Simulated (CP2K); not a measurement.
**HF/3-21G run of C4H6 (methylenecyclopropane)**

What is the vertical ionisation energy of C4H6 (methylenecyclopropane) at HF/3-21G? 

The calculation is run with CP2K 2026.2.

**The experiment to reproduce.**

From NIST CCCBDB, for the gas: dipole moment 0.4 D.

The results are compared with them further down.

## 1. The molecule

The species is C4H6 (10 atoms), meant as a singlet with charge 0. As SMILES, `C=C1CC1`. The coordinates come from a PBE0-D4/def2-TZVP relaxation.

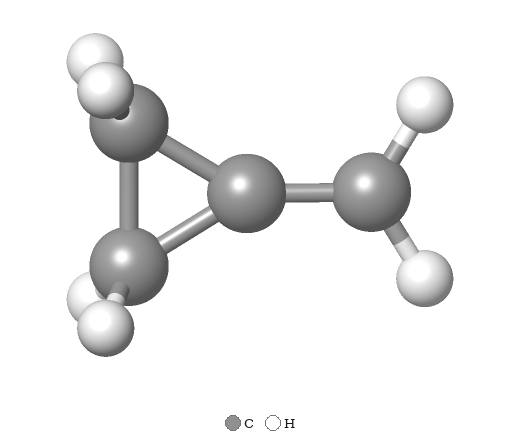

Viewed from a chosen angle; carbon grey, hydrogen white.

## 2. The energy at HF/3-21G

Input file molecule.inp:

```
&GLOBAL
  PROJECT_NAME molecule
  RUN_TYPE ENERGY
  PRINT_LEVEL MEDIUM
&END
&FORCE_EVAL
  METHOD QUICKSTEP
  &DFT
    BASIS_SET_FILE_NAME ./3_21g.basis
    POTENTIAL_FILE_NAME POTENTIAL
    CHARGE 0
    MULTIPLICITY 1
    &QS
      METHOD GAPW
      EPS_DEFAULT 1.0E-10
    &END
    ! plane-wave cutoff in Ry
    &MGRID
      CUTOFF 280
      REL_CUTOFF 50
      NGRIDS 4
    &END
    ! cluster boundary conditions
    &POISSON
      PERIODIC NONE
      POISSON_SOLVER MULTIPOLE
    &END
    ! SCF settings
    &SCF
      SCF_GUESS ATOMIC
      EPS_SCF 1.0E-07
      MAX_SCF 100
      ADDED_MOS 5
      &DIAGONALIZATION
        ALGORITHM STANDARD
      &END
      &MIXING
        METHOD DIRECT_P_MIXING
        ALPHA 0.4
      &END
    &END
    &XC
      &XC_FUNCTIONAL NONE
      &END
      &HF
        FRACTION 1
        &SCREENING
          EPS_SCHWARZ 1.0E-10
          SCREEN_ON_INITIAL_P F
        &END
        &INTERACTION_POTENTIAL
          POTENTIAL_TYPE COULOMB
        &END
        &MEMORY
          MAX_MEMORY 1050
        &END
      &END
    &END
    ! extra output
    &PRINT
      &MOMENTS
        PERIODIC F
        REFERENCE COM
        MAX_MOMENT 1
      &END
      &MO ON
        ENERGIES T
        OCCUPATION_NUMBERS T
        NDIGITS 6
        &EACH
          QS_SCF 0
        &END
        ADD_LAST NUMERIC
      &END
      &LOWDIN ON
      &END
      &HIRSHFELD OFF
      &END
    &END
  &END
  &SUBSYS
    ! vacuum box
    &CELL
      ABC [angstrom] 10.4 10.7 10.5
      PERIODIC NONE
    &END
    &COORD
      C     -1.246550     0.749310    -0.827290
      C     -0.267200     0.160900    -0.177320
      C      0.559730    -1.024530     0.014480
      C      0.756050     0.233700     0.858730
      H     -1.784520     0.237140    -1.617880
      H     -1.546990     1.765000    -0.593050
      H      0.122140    -1.892780     0.496620
      H      1.316520    -1.257730    -0.727620
      H      1.642590     0.831980     0.674530
      H      0.448240     0.197000     1.898790
    &END
    &TOPOLOGY
      &CENTER_COORDINATES
      &END
    &END
    &KIND C
      BASIS_SET 3-21G
      POTENTIAL ALL
      LEBEDEV_GRID 194
      RADIAL_GRID 100
    &END
    &KIND H
      BASIS_SET 3-21G
      POTENTIAL ALL
      LEBEDEV_GRID 194
      RADIAL_GRID 100
    &END
  &END
&END
```

Launch:

```sh
$ OMP_NUM_THREADS=1 cp2k.psmp -i molecule.inp -o molecule.out
```

The program printed:

```text
CP2K| version string:                                       CP2K version 2026.2
 CP2K| Input file name                                              molecule.inp

 GLOBAL| Basis set file name                                       ./3_21g.basis
 GLOBAL| Potential file name                                           POTENTIAL
 GLOBAL| Coordinate file name                                      __STD_INPUT__
 GLOBAL| Method name                                                        CP2K
 GLOBAL| Project name                                                   molecule
 GLOBAL| Run type                                                         ENERGY
 GLOBAL| FFT library                                                       FFTW3
 GLOBAL| Diagonalization library                                       ScaLAPACK
 GLOBAL| Global print level                                               MEDIUM
 GLOBAL| Total number of message passing processes                             1
 GLOBAL| Number of threads for this process                                    1
 GLOBAL| CPU model name                                                  UNKNOWN

 CELL| Volume [angstrom^3]:                                          1168.440000
 CELL| Vector a [angstrom]:      10.400     0.000     0.000   |a| =    10.400000
 CELL| Vector b [angstrom]:       0.000    10.700     0.000   |b| =    10.700000
 CELL| Vector c [angstrom]:       0.000     0.000    10.500   |c| =    10.500000
 CELL| Angle (b,c), alpha [degree]:                                    90.000000
 CELL| Angle (a,c), beta  [degree]:                                    90.000000
 CELL| Angle (a,b), gamma [degree]:                                    90.000000
 CELL| Numerically orthorhombic:                                             YES
 CELL| Periodicity                                                          NONE

 GENERATE|  Preliminary Number of Bonds generated:                             0
 GENERATE|  Achieved consistency in connectivity generation.

 PW_GRID| Information for grid number                                          1
 PW_GRID| Cutoff [a.u.]                                                     27.8
 PW_GRID| spherical cutoff:                                                   NO
 PW_GRID|   Bounds   1              0      49                Points:          50
 PW_GRID|   Bounds   2              0      49                Points:          50
 PW_GRID|   Bounds   3              0      49                Points:          50
 PW_GRID| Volume element (a.u.^3)  0.6308E-01     Volume (a.u.^3)      7885.0241
 PW_GRID| Grid span                                                    HALFSPACE

 DFT| Spin restricted Kohn-Sham (RKS) calculation                            RKS
 DFT| Multiplicity                                                             1
 DFT| Number of spin states                                                    1
 DFT| Charge                                                                   0
 DFT| Self-interaction correction (SIC)                                       NO
 DFT| Cutoffs: density                                              1.000000E-10
 DFT|          gradient                                             1.000000E-10
 DFT|          tau                                                  1.000000E-10
 DFT|          cutoff_smoothing_range                               0.000000E+00
 DFT| XC density smoothing                                                  NONE
 DFT| XC derivatives                                                          PW

 FUNCTIONAL| NO EXCHANGE-CORRELATION FUNCTIONAL USED.

[... 170 lines left out ...]
  Step     Update method      Time    Convergence         Total energy    Change
[... 1 line left out ...]
  Decoupling Energy:                                               0.0000021608
[... 2 lines left out ...]
  Decoupling Energy:                                               0.0000035233
[... 1 line left out ...]
  Decoupling Energy:                                               0.0000077594
[... 1 line left out ...]
  Decoupling Energy:                                               0.0000096616
[... 1 line left out ...]
  Decoupling Energy:                                               0.0000102206
[... 1 line left out ...]
  Decoupling Energy:                                               0.0000101835
[... 1 line left out ...]
  Decoupling Energy:                                               0.0000083553
[... 1 line left out ...]
  Decoupling Energy:                                               0.0000082077
     8 DIIS/Diag.  0.56E-03    0.2     0.00125899      -154.0194353988 -1.40E-06
  Decoupling Energy:                                               0.0000081093
     9 DIIS/Diag.  0.52E-03    0.2     0.00081211      -154.0194353402  5.86E-08
  Decoupling Energy:                                               0.0000081016
    10 DIIS/Diag.  0.13E-03    0.2     0.00009800      -154.0194359449 -6.05E-07
  Decoupling Energy:                                               0.0000080776
    11 DIIS/Diag.  0.44E-04    0.2     0.00003236      -154.0194359712 -2.62E-08
  Decoupling Energy:                                               0.0000080616
    12 DIIS/Diag.  0.13E-04    0.2     0.00000981      -154.0194359742 -3.06E-09
  Decoupling Energy:                                               0.0000080612
    13 DIIS/Diag.  0.26E-05    0.2     0.00000200      -154.0194359745 -2.53E-10
  Decoupling Energy:                                               0.0000080602
    14 DIIS/Diag.  0.12E-05    0.2     0.00000072      -154.0194359745 -1.81E-11
  Decoupling Energy:                                               0.0000080600
    15 DIIS/Diag.  0.27E-06    0.2     0.00000045      -154.0194359745 -2.27E-12
  Decoupling Energy:                                               0.0000080599
    16 DIIS/Diag.  0.68E-07    0.2     0.00000003      -154.0194359745 -2.84E-13

  *** SCF run converged in    16 steps ***

  Electronic density on regular grids:        -22.2458868348        7.7541131652
  Core density on regular grids:                5.9999999997      -24.0000000003
  Hard and soft densities (Lebedev):          -35.9735849155      -28.2194802146
  Total Rho_soft + Rho1_hard - Rho1_soft      -29.9999915358
  Total charge density (r-space):             -23.9999915361
  Total Rho_soft + Rho0_soft (g-space):         0.0000084080

  Overlap energy of the core charge distribution:               0.00001356224197
  Self energy of the core charge distribution:               -124.91383022942121
  Core Hamiltonian energy:                                    -25.68414876484918
  Hartree energy:                                              51.83072175788502
  Exchange-correlation energy:                                  0.00000000000000
  Hartree-Fock Exchange energy:                               -22.74699718966588

  GAPW| Exc from hard and soft atomic rho1:                     0.00000000000000
  GAPW| local Eh = 1 center integrals:                        -32.50519511067631

  Total energy:                                              -154.01943597448559

 MO| EIGENVALUES AND OCCUPATION NUMBERS
 MO|
 MO|  Index      Eigenvalue [a.u.]        Eigenvalue [eV]             Occupation
 MO|      1             -11.189254            -304.475093               2.000000
 MO|      2             -11.177072            -304.143598               2.000000
 MO|      3             -11.176650            -304.132111               2.000000
[... 16 lines of this table left out ...]
 MO|     20               0.333637               9.078721               0.000000
 MO| Sum:                                                              30.000000
 MO| E(Fermi):           -0.362766 a.u.         -9.871376 eV
 MO| Band gap:            0.536536 a.u.         14.599884 eV

 !-----------------------------------------------------------------------------!
                     Mulliken Population Analysis

 #  Atom  Element  Kind  Atomic population                           Net charge
       1     C        1          6.511694                             -0.511694
       2     C        1          6.099639                             -0.099639
       3     C        1          6.382987                             -0.382987
[... 6 lines of this table left out ...]
      10     H        2          0.762285                              0.237715
 # Total charge                             30.000000                 -0.000000

 !-----------------------------------------------------------------------------!

 LOWDIN POPULATION ANALYSIS

 #  Atom  Element  Kind  Atomic population                           Net charge
       1     C        1          6.200768                             -0.200768
       2     C        1          6.056214                             -0.056214
       3     C        1          6.188023                             -0.188023
[... 6 lines of this table left out ...]
      10     H        2          0.891359                              0.108641
 # Total charge                             30.000000                  0.000000

 ELECTRIC/MAGNETIC MOMENTS
  Reference Point [Bohr]              9.88458158     10.27665838      9.60513060
  Charges
    Electronic=    -30.00000000    Core=    30.00000000    Total=    -0.00000000
  Dipoles are based on the traditional operator.
  Dipole moment [Debye]
    X=  0.2384338E+00 Y= -0.1444963E+00 Z=  0.1598172E+00  Total=      0.3213587

 ENERGY| Total FORCE_EVAL ( QS ) energy [hartree]           -154.019435974485589

 MEMORY| Estimated peak process memory [MiB]                                 574

 -------------------------------------------------------------------------------
 ----                             MULTIGRID INFO                            ----
 -------------------------------------------------------------------------------
 count for grid        1:            663          cutoff [a.u.]          140.00
 count for grid        2:            281          cutoff [a.u.]           46.67
 count for grid        3:             91          cutoff [a.u.]           15.56
 count for grid        4:             12          cutoff [a.u.]            5.19
 total gridlevel count  :           1047

 -------------------------------------------------------------------------------
 -                                                                             -
 -                                T I M I N G                                  -
 -                                                                             -
 -------------------------------------------------------------------------------
 SUBROUTINE                       CALLS  ASD         SELF TIME        TOTAL TIME
                                MAXIMUM       AVERAGE  MAXIMUM  AVERAGE  MAXIMUM
 CP2K                                 1  1.0    0.014    0.014    4.397    4.397
 qs_energies                          1  2.0    0.000    0.000    4.136    4.136
 scf_env_do_scf                       1  3.0    0.000    0.000    3.949    3.949
 scf_env_do_scf_inner_loop           16  4.0    0.001    0.001    3.949    3.949
 qs_ks_update_qs_env                 16  5.0    0.000    0.000    2.756    2.756
 rebuild_ks_matrix                   16  6.0    0.000    0.000    2.755    2.755
 qs_ks_build_kohn_sham_matrix        16  7.0    0.002    0.002    2.755    2.755
 fft_wrap_pw1pw2                    182  9.3    0.002    0.002    2.644    2.644
 fft_wrap_pw1pw2_140                 83 10.1    0.034    0.034    2.494    2.494
 fft3d_s                            183 11.3    1.460    1.460    1.470    1.470
 qs_rho_update_rho_low               17  5.0    0.000    0.000    1.283    1.283
 calculate_rho_elec                  17  6.0    0.062    0.062    1.278    1.278
 density_rs2pw                       17  7.0    0.001    0.001    1.132    1.132
 pw_gather_s                        101 10.8    0.893    0.893    0.893    0.893
 sum_up_and_integrate                16  8.0    0.000    0.000    0.774    0.774
 -------------------------------------------------------------------------------

 -------------------------------------------------------------------------------
```

Wall time 4.8 s (1 thread of Arm Neoverse V2, shared host); peak memory 0.56 GiB.

(Continued in part 2 of 2.)
